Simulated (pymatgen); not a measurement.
# Replacing Ti by Zr in TiBO₃: what the powder lines tell

TiBO₃ (space group R3̄c, No. 167); a = 4.672 Å and c = 14.949 Å. Kinematic patterns for neutrons of 2.52 Å, with 20 % of the Ti atoms replaced at random by Zr. Each pattern is scaled to its strongest line.

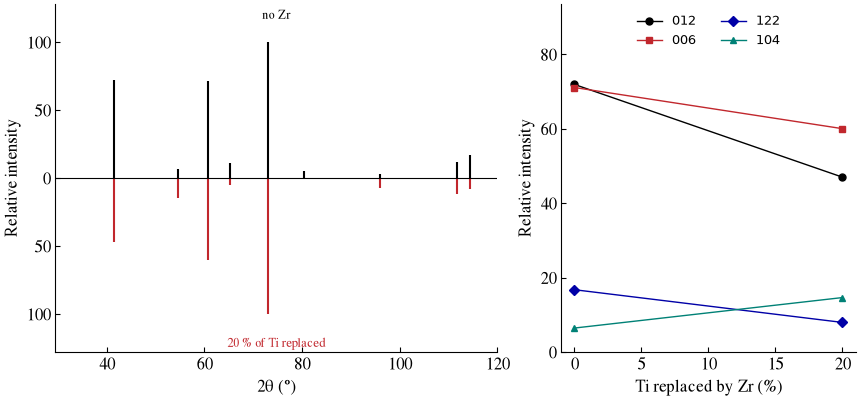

(012) at 41.48° changes most, from 72 % of the strongest line to 47 %. The cell was kept fixed, so the lines stay where they are; in a real solid solution the lattice constants would change too and shift them.

Values given without a source come from calculations.

What the underlying runs cost (pymatgen, neutron powder pattern, TiBO3): 2 runs, 1.5 s each, on 1 thread of Arm Neoverse V1, shared host.
